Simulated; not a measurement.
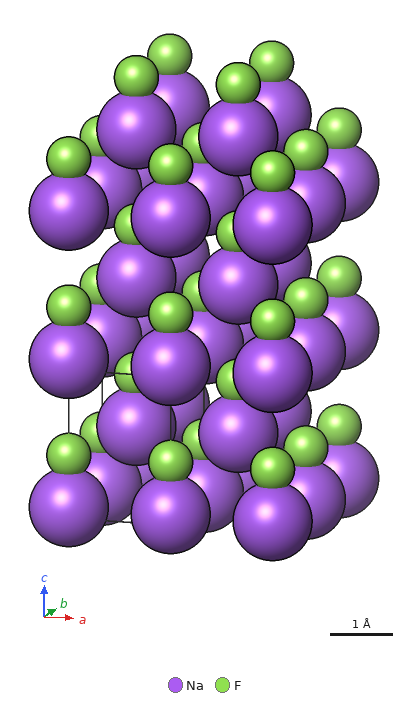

The structure (ball-and-stick view of the cell 2 times as large as that of the calculation, set on its symmetry axes, repeated 2 × 2 × 3, seen slightly off an axis). An atom can appear more than once, as a periodic image.

**NaF: single-point calculation**

System: NaF (I4mm, 2 atoms in the cell).
Method: DFT, PBEsol, all-electron LAPW, no spin polarisation.

The structure derives from an entry of the Crystallography Open Database. Some settings of this run were made unusual or wrong on purpose.

Input:
```yaml
crystal:
  lattice:
    - [0.0, 1.22769064, 1.22769064]
    - [1.22769064, 0.0, 1.22769064]
    - [1.22769064, 1.22769064, 0.0]
  atoms:
    - { symbol: Na, position: [-0.075, -0.075, 0.075] }
    - { symbol: F, position: [0.575, 0.575, 0.425] }
kpoints:
  mp_grid: { grid: [9, 9, 9] }
scf:
  occupations: { method: fermi_dirac, width: 0.03 }
  max_iter: 50
hamiltonian:
  xc: pbesol
  pseudopotentials: { kind: all_electron, lapw: { basis_error: 0.001 } }
output:
  forces: true
  stress: true
  eigenvalues: true
  populations: true
```

Command:
```bash
dft run input.yaml --threads 1 --pin off --max-ram 2048MiB --backend cpu --events-out ev --progress --plain --runs-dir out
```

Output:
```
Na: projections on atomic orbitals take those of the free atom 1s2 2s2 2p6 3s1, of charge +0.00 (hamiltonian.pseudopotentials.projection_atoms)
F: projections on atomic orbitals take those of the free atom 1s2 2s2 2p5, of charge +0.00 (hamiltonian.pseudopotentials.projection_atoms)
LAPW: plane waves up to 22.464 Å⁻¹, error target 1.0e-3 eV per atom; small_component_spin mean_spin; F in spheres of 0.416 Å, 9 of its electrons in bands, Dirac shells []; Na in spheres of 0.444 Å, 11 of its electrons in bands, Dirac shells [] (how accurate: hamiltonian.pseudopotentials.lapw.basis_error, Limitations)
Engine: dft, aarch64-unknown-linux-gnu
Pseudopotentials: kind: all_electron
Pseudopotential: Na, LAPW, valence charge 11, lapw/all_electron/scalar/gaussian/Na, Koelling and Harmon's equation, gaussian nucleus
Pseudopotential: F, LAPW, valence charge 9, lapw/all_electron/scalar/gaussian/F, Koelling and Harmon's equation, gaussian nucleus
Functional definition: PBEsol
  exchange = pbesol_x
  correlation = pbesol_c
Crystal: 2 atoms, lattice volume = 3.701 Å³
Basis set: ecut = 1922.682480922599 eV, 725 PW (Γ), exchange–correlation at level 2
Bands: 14, of which v1, the nominal top of the filled ones, is band 10 counted from 1 (9 counted from 0)
Symmetry: 8 space group operations
Space group: I4mm (ITA 107), of the structure as read, at distance tolerance 1.5e-5 Å
k-points: 75 of 729 (time reversal used)
Non-local potential: Na, projectors of the file, none
Non-local potential: F, projectors of the file, none
Initial density: superposition of atomic densities (chi_scale 0.1, normalization cell, long waves kept (reshape's long-wave potential 0.00 eV rms))
Initial wavefunctions: plane waves of lowest kinetic energy (no species holds an atomic orbital)
Functional: x = pbesol(κ = 0.804, μ = 0.12345679012345678), c = pbesol(β = 0.046)
iter 1 solved again at ethr=4.93e-2 eV; its pass at ethr=1.00e-1 eV (dr2=9.87e0 eV) is discarded
SCF iter   1: F=—  HF=-7015.490283 eV  |F-HF|=—  |Δ(HF+E_count)|=         —  Δρ=9.38e-1  dr2=9.87e0  ethr=4.93e-2  ⟨swp⟩=2.0  Hψ=6951  notcnv=0
preconditioner: auto → none  [insulator: Δε(μ)=0.293 eV  Ē_g=55.523 eV  σ=0.030 eV  W_gap=0.98  n_scr=0 (ndim 8)  ℏωp=72.2 eV  f_vac=0.000  D(μ)=0.01/eV (n_scr^D=0)  ε∞_Penn≈2.7]
iter 2 solved again at ethr=1.49e-3 eV; its pass at ethr=4.93e-2 eV (dr2=2.97e-1 eV) is discarded
SCF iter   2: F=—  HF=-7010.324464 eV  |F-HF|=—  |Δ(HF+E_count)|=    5.17e0  Δρ=2.10e-1  dr2=2.98e-1  ethr=1.49e-3  ⟨swp⟩=2.0  Hψ=5518  notcnv=0
SCF iter   3: F=—  HF=-7010.183404 eV  |F-HF|=—  |Δ(HF+E_count)|=         —  Δρ=7.60e-2  dr2=3.56e-2  ethr=1.49e-3  ⟨swp⟩=2.7  Hψ=2742  notcnv=0
the basis was enlarged: its passes take 948.0 KiB over the memory plan, 1 of 1 planned eigensolver slots
SCF iter   4: F=—  HF=-7010.170809 eV  |F-HF|=—  |Δ(HF+E_count)|=   1.26e-2  Δρ=9.97e-3  dr2=4.35e-4  ethr=1.78e-4  ⟨swp⟩=2.3  Hψ=2683  notcnv=0
SCF iter   5: F=—  HF=-7010.170699 eV  |F-HF|=—  |Δ(HF+E_count)|=   1.10e-4  Δρ=1.11e-3  dr2=8.80e-6  ethr=2.17e-6  ⟨swp⟩=2.8  Hψ=2912  notcnv=0
SCF iter   6: F=—  HF=-7010.170695 eV  |F-HF|=—  |Δ(HF+E_count)|=   4.28e-6  Δρ=2.44e-4  dr2=2.72e-7  ethr=4.40e-8  ⟨swp⟩=3.0  Hψ=2820  notcnv=0
SCF iter   7: F=-7010.170695 eV  HF=-7010.170695 eV  |F-HF|=1.19e-9  |Δ(HF+E_count)|=   4.92e-8  Δρ=1.85e-5  dr2=2.50e-9  ethr=1.36e-9  ⟨swp⟩=2.0  Hψ=2360  notcnv=0
SCF 1 converged in 7 iterations: F = -7010.170695 eV  dr2 = 2.50e-9
```

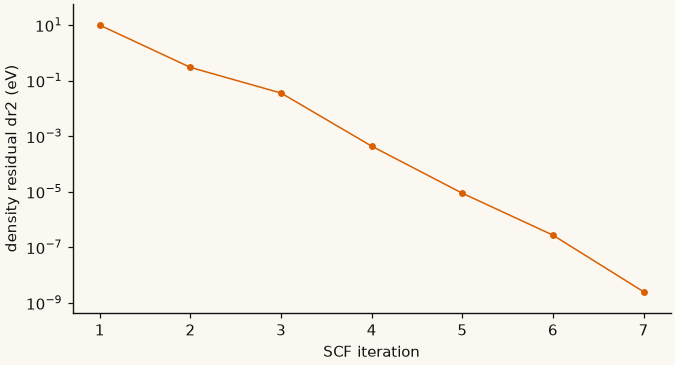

Convergence of the self-consistent field: density residual dr2 against the SCF iteration. The residual falls at every step.

```
SCF converged after 7 iterations
Free energy (F): -7010.170695 eV
Harris-Foulkes:  -7010.170695 eV  (|F-HF|=1.19e-9)
Internal energy: -7010.170312 eV  (E = F + TS)
E sigma→0 (E₀):  -7010.170503 eV
Entropy (-TS):   -0.000383 eV (-0.191 meV/atom)
Fermi energy:    63.723670 eV
--- Per-component energies (eV) ---
  E_band       = -2754.465854
  E_kinetic    = 7525.611644
  E_xc         = -711.996787
  E_electrostatic = -13823.785169  (all electrons and nuclei)
  E_smearing   = -0.000383  (= −TS)
  E_closure    = 0.000000  (closes the sum)
  E_atoms      = -7114.259834  (free atoms, spherical and without spin; not in F)
  Σ components = -7010.170695   (vs F -7010.170695, Δ=0.00e0)
  Basis errors (estimates in eV, not in F): energy 6.4e-4 per atom: plane waves 6.1e-4 (3.7e-4 summed), levels above the bands 0.0e0, relativity 3.1e-7, radial functions 3.9e-5, core shells 0.0e0; eigenvalues (radial functions only) 2.9e-6; not estimated: angular momenta, meshes, grids; target (lapw.basis_error) 1.0e-3; muffin-tin radii F 0.416 Å, Na 0.444 Å
--- Forces (eV/Å), atoms counted from 1 ---
  atom   1  Na     0.00000000     0.00000000   205.48811278
  atom   2  F     -0.00000000     0.00000000  -205.48801653
  max |Σ_I F_I| component: 9.62e-5 eV/Å
--- Stress (GPa, compression-positive) ---
     5026.891362       0.000000       0.000000
        0.000000    5026.891362      -0.000000
        0.000000      -0.000000   12479.157332
  P = ⅓ Tr σ = 7510.9800 GPa (75109.800 kbar)
--- Band table (eV; the first three rows and the last of 75) ---
  k-point 0: bands = ["-972.8182", "-603.8033", "-22.9076", "13.5484", "23.2068", "23.2068", "30.0453", "40.7981", "40.7981", "61.7015", "78.1466", "83.8086", "84.4789", "85.0351"]
  k-point 1: bands = ["-972.8182", "-603.8033", "-22.3844", "12.6636", "21.2382", "22.8404", "31.6307", "40.8409", "41.0402", "60.9827", "75.4330", "81.3153", "83.3194", "85.2901"]
  k-point 2: bands = ["-972.8182", "-603.8033", "-20.9100", "9.8157", "18.6269", "22.0086", "33.4503", "41.2063", "41.4060", "59.2320", "72.1556", "82.3471", "82.8001", "86.9999"]
  k-point 74: bands = ["-972.8182", "-603.8033", "-14.5278", "2.3326", "13.4970", "15.2619", "28.9929", "49.8292", "50.2051", "58.0976", "61.1189", "75.6125", "103.1097", "106.3787"]
--- Löwdin populations: 2 sites ---
  site symbol       q [e]
     0     Na      9.8844
     1      F      9.5300
  spilling = 0.029282 (of n_electrons = 20.000000)
```

File populations.tsv:
```
# site	symbol	l	j	q
# orbitals = lowdin
# n_electrons = 20.000000
# spilling = 0.029282
# projection_atom_Na: 1s2 2s2 2p6 3s1
# projection_atom_F: 1s2 2s2 2p5
0	Na	0_1S	-	1.998031
0	Na	0_2S	-	1.796910
0	Na	0_3S	-	0.276206
0	Na	1_2P	-	5.813211
1	F	0_1S	-	1.997595
1	F	0_2S	-	1.854779
1	F	1_2P	-	5.677635
```

What the run reported:

```csv
quantity,value
outcome,converged
space group (tolerance 0.01 Å),I4mm (107)
electrons in bands (core shells apart),20
free energy,−7010.1707 eV
Fermi energy,63.724 eV
pressure,7510.98 GPa
largest force (length of the vector),205.488 eV/Å
hardware,"1 thread of Arm Neoverse V1, 24 GiB of memory available, shared host"
wall time,30 s
peak memory,0.34 GiB
```

What went wrong:

A setting was made wrong on purpose: a lattice far too small (`crystal.lattice`). The atoms are squeezed together and the pressure is enormous. The program still converged, but the numbers can't be taken as results for the intended system.
